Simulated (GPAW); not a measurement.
Consider VS2 (P-3m1).

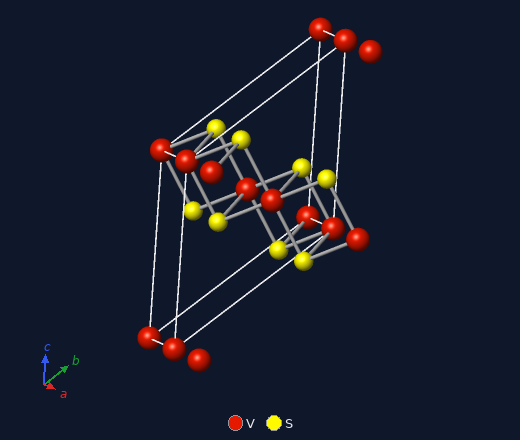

The structure (vanadium red, sulfur yellow). Bonds to atoms that aren't drawn are left out. 2×1×1 cells are drawn. Some periodic images of atoms are drawn too.

```xyz
6
Lattice="1.6348 2.8316 0.0000 -1.6348 2.8316 5.9331 3.2697 0.0000 5.9331" Properties=species:S:1:pos:R:3 pbc="T T T"
V     0.0000    0.0000    0.0000
V     1.6348    2.8316    5.9331
S     3.2697    1.8877    7.3533
S     1.6348    4.7194    7.3533
S     1.6348    0.9439    4.5128
S     0.0000    3.7755    4.5128
```

Absorber: atom 1, with 6 S at 2.36 Å (octahedral, site symmetry -3m). Method: GPAW, LDA, excited-electron core hole (neutral cell), 12-atom cell with 6.5 Å between holes, 4×4×4 k points, dipole transitions, Gaussian full width 1.01 eV up to 4 eV, rising linearly to 3.5 eV at 25 eV.

Q: What does the V K edge look like?

Main maxima up to 30 eV above the zero (height): 0.8 eV (0.39), 9.8 eV (2.28), 14.6 eV (1.11) and 21.8 eV (1.85). A K edge sees empty p states. The first eV above the zero hold little dipole weight, as the lowest empty bands are of d character; the main edge, of 4p character, rises through 0.6 near 6 eV above the zero. The total-energy difference is 5446.82 eV. The tabulated edge of the element is 5465 eV. The functional leaves an error in such absolute values: in the free atom LDA prices this hole 14.0 eV below PBE (computed apart), and PBE is itself good to a few eV.

The V K spectrum (energy from the lowest empty level; intensity scaled to a mean of 1 over the first 20 eV; polarised curves are means over the symmetry-equivalent atoms):

```
E (eV)  isotropic  ε ⊥ c  ε ∥ c
  -2.0       0.00   0.00   0.00
  -0.5       0.03   0.04   0.00
   1.0       0.37   0.53   0.04
   2.5       0.11   0.11   0.11
   4.0       0.01   0.02   0.00
   5.5       0.21   0.27   0.08
   7.0       1.25   1.28   1.19
   8.5       1.95   1.89   2.08
  10.0       2.27   2.57   1.69
  11.5       1.44   1.54   1.26
  13.0       0.98   0.78   1.38
  14.5       1.10   0.96   1.40
  16.0       0.98   0.95   1.06
  17.5       1.10   1.11   1.08
  19.0       1.34   1.32   1.39
  20.5       1.68   1.73   1.57
  22.0       1.84   1.94   1.65
  23.5       1.66   1.67   1.63
  25.0       1.44   1.40   1.52
  26.5       1.36   1.32   1.44
  28.0       1.43   1.42   1.45
  29.5       1.48   1.47   1.50
  31.0       1.50   1.48   1.55
```

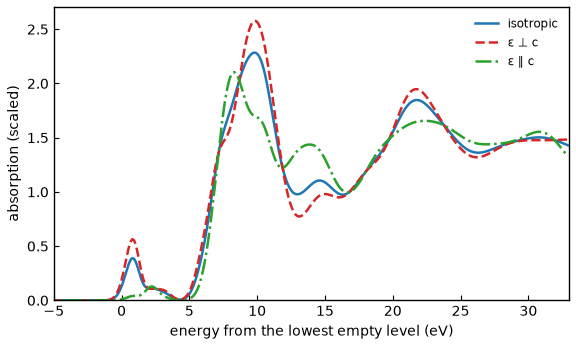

The V K edge.

The hole lies in one spin channel, while the script sums the empty states of both and takes the lower zero; where the two channels are split, this blurs and shifts the curve. The unit cell's mesh shows no gap over 0.35 eV. That is right for a metallic compound; for a small-gap or correlated insulator it would be the fault of the functional or of the assumed magnetic order, and the hole would be screened too well. Quadrupole 1s→3d transitions, which feed the pre-edge, are not in the dipole spectrum. The starting moments shrank to 0.00 μB or less, so this is hardly a magnetic state. The mesh is coarse (0.31 Å⁻¹ between points), so small maxima may be mesh ripples. Lifetime broadening is put in by hand, and intensities beyond about 20 eV depend on it and on the partial waves. The structure is a computed Materials Project entry and may be a hypothetical form.

Run times and hardware (GPAW, LDA, spin-polarised, VS2, cutoff 430 eV), all on 4 MPI ranks of Intel Xeon Platinum 8559C (Emerald Rapids), shared host:

| run | atoms | k-mesh | spectrum's k-mesh | empty bands | core hole | wall time |
| --- | --- | --- | --- | --- | --- | --- |
| SCF | 6 | 4×4×4 | – | – | – | 33 s |
| core-level spectrum | 12 | 3×3×3 | 4×4×4 | 153 | XCH | 7.7 min |

[Banner, clock and machine lines of the logs are left out without a mark of their own.]

[Logs are printed without paths, hosts, clocks, repeated set-up lines and the standing remarks that a program may print on its own settings, such as how far it seeks lower states.]

[Hosts, paths, dates, database ids (printed as entryN), source tags and the programs' standing remarks are cut or masked in the printed files.]

[Lists of maxima count a maximum above −3 eV only where it reaches 4 % of the highest in the window and stands out from its surroundings by 2 % of it (1.5 % where it reaches 55 %); shoulders and weaker maxima are passed over, and of the rest the first, up to two pre-edge ones and the few strongest are named.]
